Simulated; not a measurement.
# Phonon calculation, with input and output: SrMg

The run: phonon calculation of SrMg (4 atoms in the cell). Method and program: DFT, LDA, all-electron LAPW, scalar-relativistic; harmonic phonons by finite displacements, no spin polarisation.

The structure derives from a Materials Project entry. It belongs to a series of runs on one base structure; here: volume scaled by 1.020. Figures and captions count atoms from 1; the log counts them from 0 in places.

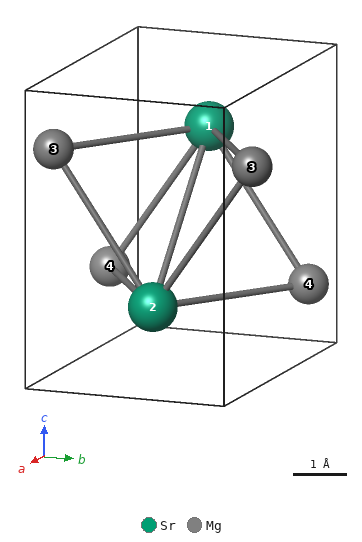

Fig. 1: The input geometry (ball-and-stick view of the cell of the calculation, seen slightly off an axis; atoms are numbered from 1 in the order of the input). Near neighbours in the crystal (not all of them lie inside the picture): Sr has 8 Mg at 3.54 Å and 6 Sr at 4.05 to 4.11 Å; Mg has 8 Sr at 3.54 Å.

### Input file
```yaml
crystal:
  lattice:
    - [5.80541383784, 0.0, 0.0]
    - [0.0, 4.05294829569, 0.0]
    - [0.0, 0.0, 5.80643859136]
  atoms:
    - { symbol: Sr, position: [0.25, 0.5, 0.750014890577] }
    - { symbol: Sr, position: [0.75, 0.5, 0.249985109423] }
    - { symbol: Mg, position: [0.75, 0.0, 0.749963081979] }
    - { symbol: Mg, position: [0.25, 0.0, 0.250036918021] }
kpoints:
  mp_grid: { grid: [6, 8, 6] }
scf:
  occupations: { method: fermi_dirac, width: 0.1 }
hamiltonian:
  xc: lda
  pseudopotentials: { kind: all_electron, lapw: { basis_error: 0.001 } }
phonons:
  supercell: [1, 1, 1]
```

Hardware: 2 threads of Intel Xeon @ 2.50GHz (Skylake/Cascade Lake), 128 GiB of memory available, shared host.

Launch command:
```bash
dft run input.yaml --threads 2 --pin off --max-ram 6144MiB --backend cpu --events-out ev --progress --plain --runs-dir out
```

### Output
```
LAPW: plane waves up to 5.248 Å⁻¹, error target 1.0e-3 eV per atom; small_component_spin mean_spin; Mg in spheres of 1.596 Å, 10 of its electrons in bands, Dirac shells []; Sr in spheres of 1.838 Å, 20 of its electrons in bands, Dirac shells [] (how accurate: hamiltonian.pseudopotentials.lapw.basis_error, Limitations)
Engine: dft, x86_64-unknown-linux-gnu
Pseudopotentials: kind: all_electron
Pseudopotential: Sr, LAPW, valence charge 20, lapw/all_electron/scalar/gaussian/Sr, Koelling and Harmon's equation, gaussian nucleus
Pseudopotential: Mg, LAPW, valence charge 10, lapw/all_electron/scalar/gaussian/Mg, Koelling and Harmon's equation, gaussian nucleus
Functional definition: SPW92
  exchange = slater_x
  correlation = pw_c
Crystal: 4 atoms, lattice volume = 136.620 Å³
Basis set: ecut = 104.9335658415906 eV, 339 PW (Γ), exchange–correlation at level 2
Bands: 36, of which v1, the nominal top of the filled ones, is band 30 counted from 1 (29 counted from 0)
Symmetry: 8 space group operations
k-points: 80 of 288
Non-local potential: Sr, projectors of the file, none
Non-local potential: Mg, projectors of the file, none
Initial density: superposition of atomic densities (chi_scale 0.1, normalization cell, long waves kept (reshape's long-wave potential 0.00 eV rms))
Initial wavefunctions: plane waves of lowest kinetic energy (no species holds an atomic orbital)
Functional: x = slater, c = lda
iter 1 solved again at ethr=9.22e-5 eV; its pass at ethr=1.00e-1 eV (dr2=5.53e-2 eV) is discarded
SCF iter   1: F=—  HF=-183697.524097 eV  |F-HF|=—  |Δ(HF+E_count)|=         —  Δρ=5.65e-3  dr2=5.56e-2  ethr=9.22e-5  ⟨swp⟩=3.2  Hψ=19509  notcnv=0
preconditioner: auto → Kerker (q_TF=auto, 2.379 Å⁻¹)  [metal: Δε(μ)=0.016 eV  Ē_g=3.416 eV  σ=0.100 eV  W_gap=0.04  n_scr=30 (ndim 8)  ℏωp=9.0 eV  f_vac=0.000  D(μ)=3.63/eV (n_scr^D=30)]
SCF iter   2: F=—  HF=-183697.496049 eV  |F-HF|=—  |Δ(HF+E_count)|=   2.80e-2  Δρ=3.76e-3  dr2=2.45e-2  ethr=9.22e-5  ⟨swp⟩=2.4  Hψ=9157  notcnv=0
SCF iter   3: F=—  HF=-183697.493453 eV  |F-HF|=—  |Δ(HF+E_count)|=   2.60e-3  Δρ=1.71e-3  dr2=5.89e-3  ethr=4.09e-5  ⟨swp⟩=2.4  Hψ=9159  notcnv=0
SCF iter   4: F=—  HF=-183697.494648 eV  |F-HF|=—  |Δ(HF+E_count)|=   1.20e-3  Δρ=6.28e-4  dr2=9.51e-4  ethr=9.81e-6  ⟨swp⟩=2.0  Hψ=9099  notcnv=0
iter 5 solved again at ethr=8.16e-8 eV; its pass at ethr=1.59e-6 eV (dr2=4.89e-5 eV) is discarded
SCF iter   5: F=—  HF=-183697.494597 eV  |F-HF|=—  |Δ(HF+E_count)|=   5.03e-5  Δρ=1.35e-4  dr2=4.89e-5  ethr=8.16e-8  ⟨swp⟩=2.0  Hψ=15158  notcnv=0
SCF iter   6: F=—  HF=-183697.494585 eV  |F-HF|=—  |Δ(HF+E_count)|=   1.28e-5  Δρ=5.62e-5  dr2=8.34e-6  ethr=8.16e-8  ⟨swp⟩=2.0  Hψ=9099  notcnv=0
SCF iter   7: F=—  HF=-183697.494580 eV  |F-HF|=—  |Δ(HF+E_count)|=   4.23e-6  Δρ=3.28e-5  dr2=2.89e-6  ethr=1.39e-8  ⟨swp⟩=2.0  Hψ=9099  notcnv=0
SCF iter   8: F=—  HF=-183697.494581 eV  |F-HF|=—  |Δ(HF+E_count)|=   4.99e-7  Δρ=1.07e-5  dr2=4.52e-7  ethr=4.82e-9  ⟨swp⟩=2.0  Hψ=9099  notcnv=0
SCF iter   9: F=—  HF=-183697.494581 eV  |F-HF|=—  |Δ(HF+E_count)|=   2.13e-7  Δρ=4.09e-6  dr2=5.84e-8  ethr=7.54e-10  ⟨swp⟩=2.7  Hψ=9228  notcnv=0
SCF iter  10: F=—  HF=-183697.494581 eV  |F-HF|=—  |Δ(HF+E_count)|=   3.81e-9  Δρ=2.22e-6  dr2=1.87e-8  ethr=9.73e-11  ⟨swp⟩=2.0  Hψ=9099  notcnv=0
SCF iter  11: F=-183697.494581 eV  HF=-183697.494581 eV  |F-HF|=1.75e-10  |Δ(HF+E_count)|=   3.75e-9  Δρ=3.79e-7  dr2=3.75e-10  ethr=3.12e-11  ⟨swp⟩=2.2  Hψ=9114  notcnv=0
SCF 1 converged in 11 iterations: F = -183697.494581 eV  dr2 = 3.75e-10
Symmetry: 1 space group operations
k-points: 148 of 288 (time reversal used)
Initial density: handed on by an earlier stage of this run
Initial wavefunctions: plane waves of lowest kinetic energy (no species holds an atomic orbital; no wavefunctions were taken with the density)
iter 1 solved again at ethr=1.97e-7 eV; its pass at ethr=1.00e-1 eV (dr2=1.18e-4 eV) is discarded
SCF iter   1: F=—  HF=-183697.494518 eV  |F-HF|=—  |Δ(HF+E_count)|=         —  Δρ=1.20e-4  dr2=1.17e-4  ethr=1.97e-7  ⟨swp⟩=5.4  Hψ=44085  notcnv=0
preconditioner: auto → Kerker (q_TF=auto, 2.379 Å⁻¹)  [metal: Δε(μ)=0.007 eV  Ē_g=3.473 eV  σ=0.100 eV  W_gap=0.02  n_scr=30 (ndim 8)  ℏωp=9.0 eV  f_vac=0.000  D(μ)=3.61/eV (n_scr^D=30)]
SCF iter   2: F=—  HF=-183697.494503 eV  |F-HF|=—  |Δ(HF+E_count)|=   1.51e-5  Δρ=8.48e-5  dr2=5.94e-5  ethr=1.95e-7  ⟨swp⟩=2.0  Hψ=16830  notcnv=0
iter 3 solved again at ethr=6.30e-9 eV; its pass at ethr=9.91e-8 eV (dr2=3.78e-6 eV) is discarded
SCF iter   3: F=—  HF=-183697.494489 eV  |F-HF|=—  |Δ(HF+E_count)|=   1.42e-5  Δρ=2.14e-5  dr2=3.77e-6  ethr=6.30e-9  ⟨swp⟩=2.0  Hψ=28347  notcnv=0
SCF iter   4: F=—  HF=-183697.494488 eV  |F-HF|=—  |Δ(HF+E_count)|=   8.91e-7  Δρ=2.52e-6  dr2=2.19e-8  ethr=6.28e-9  ⟨swp⟩=3.0  Hψ=17390  notcnv=0
SCF iter   5: F=—  HF=-183697.494488 eV  |F-HF|=—  |Δ(HF+E_count)|=   9.60e-9  Δρ=1.86e-6  dr2=9.81e-9  ethr=3.64e-11  ⟨swp⟩=3.0  Hψ=17467  notcnv=0
SCF iter   6: F=—  HF=-183697.494488 eV  |F-HF|=—  |Δ(HF+E_count)|=   3.11e-9  Δρ=8.47e-7  dr2=2.14e-9  ethr=1.63e-11  ⟨swp⟩=2.0  Hψ=16830  notcnv=0
SCF iter   7: F=-183697.494488 eV  HF=-183697.494488 eV  |F-HF|=1.16e-10  |Δ(HF+E_count)|=   2.04e-9  Δρ=1.25e-7  dr2=5.02e-11  ethr=3.56e-12  ⟨swp⟩=2.0  Hψ=16832  notcnv=0
SCF 2 converged in 7 iterations: F = -183697.494488 eV  dr2 = 5.02e-11
iter 1 solved again at ethr=1.97e-7 eV; its pass at ethr=1.00e-1 eV (dr2=1.18e-4 eV) is discarded
SCF iter   1: F=—  HF=-183697.494520 eV  |F-HF|=—  |Δ(HF+E_count)|=         —  Δρ=1.20e-4  dr2=1.17e-4  ethr=1.97e-7  ⟨swp⟩=5.4  Hψ=44093  notcnv=0
SCF iter   2: F=—  HF=-183697.494504 eV  |F-HF|=—  |Δ(HF+E_count)|=   1.51e-5  Δρ=8.48e-5  dr2=5.94e-5  ethr=1.95e-7  ⟨swp⟩=2.0  Hψ=16830  notcnv=0
iter 3 solved again at ethr=6.30e-9 eV; its pass at ethr=9.91e-8 eV (dr2=3.78e-6 eV) is discarded
SCF iter   3: F=—  HF=-183697.494490 eV  |F-HF|=—  |Δ(HF+E_count)|=   1.42e-5  Δρ=2.14e-5  dr2=3.77e-6  ethr=6.30e-9  ⟨swp⟩=2.0  Hψ=28348  notcnv=0
SCF iter   4: F=—  HF=-183697.494489 eV  |F-HF|=—  |Δ(HF+E_count)|=   8.91e-7  Δρ=2.52e-6  dr2=2.19e-8  ethr=6.28e-9  ⟨swp⟩=3.0  Hψ=17391  notcnv=0
SCF iter   5: F=—  HF=-183697.494489 eV  |F-HF|=—  |Δ(HF+E_count)|=   1.00e-8  Δρ=1.86e-6  dr2=9.80e-9  ethr=3.65e-11  ⟨swp⟩=3.0  Hψ=17463  notcnv=0
SCF iter   6: F=—  HF=-183697.494489 eV  |F-HF|=—  |Δ(HF+E_count)|=   2.76e-9  Δρ=8.45e-7  dr2=2.13e-9  ethr=1.63e-11  ⟨swp⟩=2.0  Hψ=16830  notcnv=0
SCF iter   7: F=-183697.494489 eV  HF=-183697.494489 eV  |F-HF|=2.33e-10  |Δ(HF+E_count)|=   2.04e-9  Δρ=1.23e-7  dr2=4.88e-11  ethr=3.55e-12  ⟨swp⟩=2.0  Hψ=16831  notcnv=0
SCF 3 converged in 7 iterations: F = -183697.494489 eV  dr2 = 4.88e-11
iter 1 solved again at ethr=1.64e-7 eV; its pass at ethr=1.00e-1 eV (dr2=9.85e-5 eV) is discarded
SCF iter   1: F=—  HF=-183697.494491 eV  |F-HF|=—  |Δ(HF+E_count)|=         —  Δρ=1.09e-4  dr2=9.69e-5  ethr=1.64e-7  ⟨swp⟩=5.5  Hψ=44937  notcnv=0
preconditioner: auto → Kerker (q_TF=auto, 2.379 Å⁻¹)  [metal: Δε(μ)=0.006 eV  Ē_g=3.473 eV  σ=0.100 eV  W_gap=0.02  n_scr=30 (ndim 8)  ℏωp=9.0 eV  f_vac=0.000  D(μ)=3.61/eV (n_scr^D=30)]
SCF iter   2: F=—  HF=-183697.494479 eV  |F-HF|=—  |Δ(HF+E_count)|=   1.21e-5  Δρ=7.65e-5  dr2=4.85e-5  ethr=1.61e-7  ⟨swp⟩=2.0  Hψ=16830  notcnv=0
iter 3 solved again at ethr=4.96e-9 eV; its pass at ethr=8.08e-8 eV (dr2=2.98e-6 eV) is discarded
SCF iter   3: F=—  HF=-183697.494468 eV  |F-HF|=—  |Δ(HF+E_count)|=   1.11e-5  Δρ=1.85e-5  dr2=2.97e-6  ethr=4.96e-9  ⟨swp⟩=2.0  Hψ=28350  notcnv=0
SCF iter   4: F=—  HF=-183697.494467 eV  |F-HF|=—  |Δ(HF+E_count)|=   6.85e-7  Δρ=2.24e-6  dr2=1.15e-8  ethr=4.95e-9  ⟨swp⟩=3.0  Hψ=17371  notcnv=0
SCF iter   5: F=—  HF=-183697.494467 eV  |F-HF|=—  |Δ(HF+E_count)|=   5.41e-9  Δρ=1.43e-6  dr2=5.21e-9  ethr=1.91e-11  ⟨swp⟩=3.0  Hψ=17544  notcnv=0
SCF iter   6: F=—  HF=-183697.494467 eV  |F-HF|=—  |Δ(HF+E_count)|=  7.57e-10  Δρ=6.77e-7  dr2=1.23e-9  ethr=8.69e-12  ⟨swp⟩=2.0  Hψ=16830  notcnv=0
SCF iter   7: F=-183697.494467 eV  HF=-183697.494467 eV  |F-HF|=0.00e0  |Δ(HF+E_count)|=  4.37e-10  Δρ=9.80e-8  dr2=2.59e-11  ethr=3.00e-12 (applied; sched 2.04e-12)  ⟨swp⟩=2.0  Hψ=16831  notcnv=0
SCF 4 converged in 7 iterations: F = -183697.494467 eV  dr2 = 2.59e-11
iter 1 solved again at ethr=1.64e-7 eV; its pass at ethr=1.00e-1 eV (dr2=9.84e-5 eV) is discarded
SCF iter   1: F=—  HF=-183697.494490 eV  |F-HF|=—  |Δ(HF+E_count)|=         —  Δρ=1.09e-4  dr2=9.69e-5  ethr=1.64e-7  ⟨swp⟩=5.5  Hψ=44933  notcnv=0
SCF iter   2: F=—  HF=-183697.494478 eV  |F-HF|=—  |Δ(HF+E_count)|=   1.21e-5  Δρ=7.65e-5  dr2=4.85e-5  ethr=1.61e-7  ⟨swp⟩=2.0  Hψ=16830  notcnv=0
iter 3 solved again at ethr=4.97e-9 eV; its pass at ethr=8.08e-8 eV (dr2=2.98e-6 eV) is discarded
SCF iter   3: F=—  HF=-183697.494467 eV  |F-HF|=—  |Δ(HF+E_count)|=   1.11e-5  Δρ=1.85e-5  dr2=2.97e-6  ethr=4.97e-9  ⟨swp⟩=2.0  Hψ=28351  notcnv=0
SCF iter   4: F=—  HF=-183697.494466 eV  |F-HF|=—  |Δ(HF+E_count)|=   6.84e-7  Δρ=2.24e-6  dr2=1.15e-8  ethr=4.95e-9  ⟨swp⟩=3.0  Hψ=17373  notcnv=0
SCF iter   5: F=—  HF=-183697.494466 eV  |F-HF|=—  |Δ(HF+E_count)|=   5.21e-9  Δρ=1.44e-6  dr2=5.22e-9  ethr=1.92e-11  ⟨swp⟩=3.0  Hψ=17540  notcnv=0
SCF iter   6: F=—  HF=-183697.494466 eV  |F-HF|=—  |Δ(HF+E_count)|=   1.02e-9  Δρ=6.77e-7  dr2=1.23e-9  ethr=8.70e-12  ⟨swp⟩=2.0  Hψ=16830  notcnv=0
SCF iter   7: F=-183697.494466 eV  HF=-183697.494466 eV  |F-HF|=5.82e-11  |Δ(HF+E_count)|=  6.69e-10  Δρ=9.78e-8  dr2=2.57e-11  ethr=3.00e-12 (applied; sched 2.05e-12)  ⟨swp⟩=2.0  Hψ=16831  notcnv=0
SCF 5 converged in 7 iterations: F = -183697.494466 eV  dr2 = 2.57e-11
SCF converged after 11 iterations
Free energy (F): -183697.494581 eV
Harris-Foulkes:  -183697.494581 eV  (|F-HF|=1.75e-10)
Internal energy: -183697.377163 eV  (E = F + TS)
E sigma→0 (E₀):  -183697.435872 eV
Entropy (-TS):   -0.117417 eV (-29.354 meV/atom)
Fermi energy:    6.395758 eV
--- Per-component energies (eV) ---
  E_band       = -3258.005329
  E_kinetic    = 188770.083305
  E_xc         = -6371.283094
  E_electrostatic = -366096.177375  (all electrons and nuclei)
  E_smearing   = -0.117417  (= −TS)
  E_closure    = 0.000000  (closes the sum)
  E_atoms      = -183689.840242  (free atoms, spherical and without spin; not in F)
  Σ components = -183697.494581   (vs F -183697.494581, Δ=0.00e0)
  Basis errors (estimates in eV, not in F): energy 3.1e-4 per atom: plane waves 3.0e-4 (1.6e-4 summed), levels above the bands 3.5e-14, relativity 6.1e-10, radial functions 5.8e-6, core shells 1.3e-7; eigenvalues (radial functions only) 7.9e-7; not estimated: angular momenta, meshes, grids; target (lapw.basis_error) 1.0e-3; muffin-tin radii Mg 1.596 Å, Sr 1.838 Å
--- Forces (eV/Å), atoms counted from 1 ---
  atom   1  Sr     0.00000000     0.00000000     0.00008652
  atom   2  Sr     0.00000000     0.00000000    -0.00008652
  atom   3  Mg     0.00000000     0.00000000     0.00013588
  atom   4  Mg     0.00000000     0.00000000    -0.00013588
  max |Σ_I F_I| component: 0.00e0 eV/Å
--- Band table (eV; the first three rows and the last of 80) ---
  k-point 0: bands = ["-116.5014", "-116.5014", "-116.4996", "-116.4996", "-116.4989", "-116.4989", "-116.4989", "-116.4989", "-116.4976", "-116.4976", "-68.8631", "-68.8630", "-36.2839", "-36.2839", "-36.2833", "-36.2833", "-36.2829", "-36.2828", "-29.3460", "-29.3287", "-11.4834", "-11.4834", "-11.3296", "-11.3295", "-11.3230", "-11.2916", "1.4521", "4.1302", "6.4223", "6.4235", "6.6652", "7.1564", "7.1831", "9.5594", "9.5595", "10.2022"]
  k-point 1: bands = ["-116.5014", "-116.5014", "-116.4996", "-116.4996", "-116.4989", "-116.4989", "-116.4989", "-116.4989", "-116.4976", "-116.4976", "-68.8631", "-68.8630", "-36.2839", "-36.2838", "-36.2833", "-36.2833", "-36.2828", "-36.2827", "-29.3448", "-29.3298", "-11.4748", "-11.4733", "-11.3417", "-11.3401", "-11.3209", "-11.2937", "1.6034", "4.0131", "5.8164", "6.4571", "7.0781", "7.1905", "7.4781", "9.4706", "9.4739", "9.6379"]
  k-point 2: bands = ["-116.5014", "-116.5014", "-116.4996", "-116.4996", "-116.4989", "-116.4989", "-116.4989", "-116.4989", "-116.4976", "-116.4976", "-68.8631", "-68.8631", "-36.2838", "-36.2837", "-36.2835", "-36.2834", "-36.2828", "-36.2828", "-29.3416", "-29.3329", "-11.4502", "-11.4454", "-11.3734", "-11.3685", "-11.3151", "-11.2994", "2.0394", "3.4681", "5.8202", "6.5552", "6.8998", "7.0046", "8.2076", "8.7197", "9.3393", "9.5487"]
  k-point 79: bands = ["-116.5014", "-116.5014", "-116.4996", "-116.4996", "-116.4989", "-116.4989", "-116.4989", "-116.4989", "-116.4976", "-116.4976", "-68.8630", "-68.8630", "-36.2839", "-36.2839", "-36.2836", "-36.2836", "-36.2832", "-36.2832", "-29.3271", "-29.3271", "-11.4981", "-11.4981", "-11.4804", "-11.4804", "-11.2953", "-11.2953", "4.1767", "4.1767", "6.4469", "6.4469", "6.4801", "6.4801", "6.7172", "6.7172", "9.4255", "9.4255"]
--- Phonons: 4 displaced members + reference (amplitude 0.01 Å, Σ member SCF iterations 28) ---
  symmetry images taken by strict's conditions (phonons.symmetry_images: auto; settled by no image being taken that strict refuses)
  ASR residual: 6.008e-5 → 0.000e0 eV/Å²; symmetrization residual: 8.460e-5 eV/Å²
  largest component of a force at the reference: 1.4e-4 eV/Å
  ASR residual per site (eV/Å²): 6.01e-5 6.01e-5 2.68e-5 2.68e-5
  Γ frequencies (cm⁻¹): 0.00 0.00 0.00 44.24 44.30 75.06 145.39 145.48 163.18 170.44 171.38 171.49
  density of states and harmonic sums: on the 11×15×11 q-mesh, interpolated from the force constants of a 1×1×1 supercell (no non-analytic term)
  largest difference from the sums on the solved wave vectors: F 5.56e-1 eV, S 8.14e-4 and C_V 2.58e-4 eV/K
  zero-point energy: 0.082340 eV/cell   skipped modes (ω ≤ 0): 3   left out of the sums: 1.38e-4 of the cell's modes: C_V's classical limit lies that fraction below 3 k_B per atom; for a crystal, a wire or a layer, F and S can be off by more, and a phonons.interpolated_qmesh denser along its periods is the remedy for the sampling
```

### Results in brief

| quantity | value |
| --- | --- |
| outcome | converged |
| space group (tolerance 0.01 Å) | P4/mmm (123) |
| electrons in bands (core shells apart) | 60 |
| free energy | −183697.4946 eV |
| Fermi energy | 6.396 eV |
| largest force (length of the vector) | under 0.001 eV/Å |
| wall time | 3.1 min (CPU time 6 min) |
| peak memory | 0.69 GiB |
